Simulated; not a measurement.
# Dielectric function of CdF₂

CdF₂, cubic, space group Fm3̄m (No. 225), a = 5.384 Å. The response was computed with PBEsol, for independent particles, on a mesh of 12 × 12 × 12 k-points with the bands interpolated in between, with Gaussian lines of 0.17 eV full width.

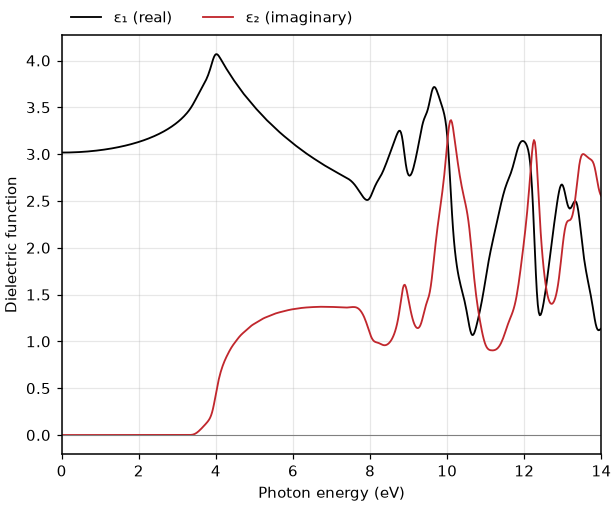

With the ions held still, the dielectric constant at zero frequency is 3.02; its root, 1.74, is the refractive index between the lattice vibrations and the gap. ε₂ is largest at 10.1 eV, where it reaches 3.36, with further clear peaks at 8.9, 12.3 and 13.5 eV. ε₁ stays positive throughout the range shown. The smallest vertical gap is 3.43 eV.

The attraction between electron and hole is left out; it would move strength to lower energies. Local fields are left out too. The smallest gap of all, 2.94 eV, is indirect; the weak absorption that sets in there needs phonons and is missing here. PBEsol as a rule gives too small gaps, so direct absorption probably starts at a higher energy in the real crystal.

The run (SCF, optical response and bands, PBEsol, CdF2, 3 atoms, k-mesh 7×7×7, cutoff 420 eV, dense mesh 12×12×12) took 6 s on 4 threads of Intel Xeon Platinum 8488C (Sapphire Rapids), shared host.
